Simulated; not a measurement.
## CH4AlBO: single-point calculation

System: CH4AlBO.
Method: RKS PBE0-D4/def2-TZVPP.

The geometry comes from this level: PBE0-D4/def2-TZVP.

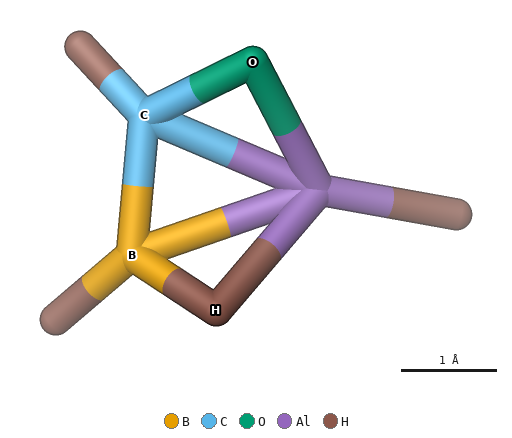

The structure as given in the input (stick view, seen on its broad side). Sticks mark near contacts.

Input file:
```yaml
crystal:
  periodic: [false, false, false]
  atoms:
    - {symbol: B, position_ang: [-0.132615, 1.240570, -0.313676]}
    - {symbol: C, position_ang: [0.570234, 0.259716, 0.536552]}
    - {symbol: O, position_ang: [-0.152472, -0.649650, 1.300245]}
    - {symbol: Al, position_ang: [-1.142138, -0.592897, -0.129551]}
    - {symbol: H, position_ang: [0.267299, 1.991384, -1.141310]}
    - {symbol: H, position_ang: [1.643682, 0.070636, 0.522583]}
    - {symbol: H, position_ang: [-1.369678, 1.281910, -0.035249]}
    - {symbol: H, position_ang: [-2.167642, -1.605658, -0.736103]}
basis:
  gaussian: {orbitals: def2-TZVPP}
hamiltonian: {xc: pbe0, dispersion: d4}
output: {orbitals: {seedname: orbitals}}
```

Run on 2 threads of Arm Neoverse V2, 23 GiB of memory available, shared host.

Run as:
```bash
dft run in.yaml --threads 2 --pin off --events-out ev --progress --plain --max-ram 4352MiB
```

Log:
```
Functional definition: PBE0
  name "PBE0"
  cite "Adamo & Barone, J. Chem. Phys. 110, 6158 (1999) doi:10.1063/1.478522"
  cite "Perdew, Burke & Ernzerhof, Phys. Rev. Lett. 77, 3865 (1996) doi:10.1103/PhysRevLett.77.3865"
  parent pbe
  parameter a = 0.25
  parameter kappa = 0.804
  parameter beta = 0.06672455060314922
  exchange = (1 - a)*pbe_x(kappa = kappa, mu = beta*pi^2/3) + a*exact_x
  correlation = pbe_c(beta = beta)
1036 factors; their error is unknown
mean field evaluation 1: about -10408.6079 eV, gradient 5.7e1 eV
mean field evaluation 2: about -10378.9733 eV, gradient 1.2e2 eV
mean field evaluation 4: about -10415.7633 eV, gradient 1.1e1 eV
mean field evaluation 8: about -10416.0166 eV, gradient 2.5e-1 eV
mean field evaluation 16: about -10416.0298 eV, gradient 6.6e-5 eV
mean field -10416.02980227 eV, -382.7820349947 hartree, gradient 6.6e-5 eV, S^2 0.000000; 0 other end points of the search recorded, 0 dependent functions left out
reference -10416.02983568 eV, -382.7820362227 hartree; 18, 18 occupied and 173, 173 virtual orbitals, 1036 factors
Total energy: -10416.14726400 eV, -382.7863516337 hartree
```

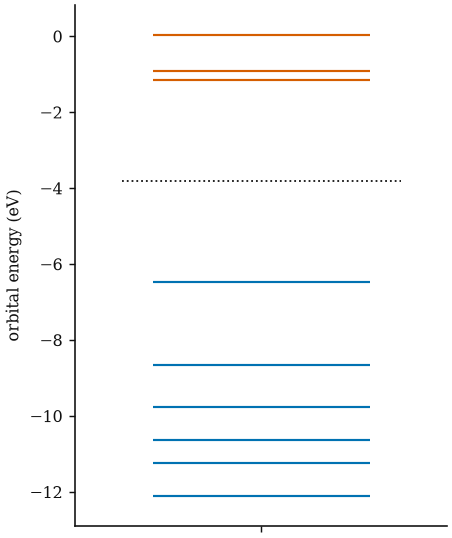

Orbital energies near the frontier; the dotted line parts filled from empty levels, and levels within 0.02 eV of each other stand side by side. Highest filled −6.47 eV, lowest empty −1.16 eV, 5.31 eV apart.

Key numbers:

- outcome: converged
- total energy: −10416.1473 eV
- mean-field energy: −10416.0298 eV
- dispersion energy: −0.1174 eV
- SCF solution under orbital rotations: stable
- HOMO: −6.47 eV
- LUMO: −1.16 eV
- wall time: 2.2 s (CPU time 4.3 s)
- peak memory: 0.4 GiB
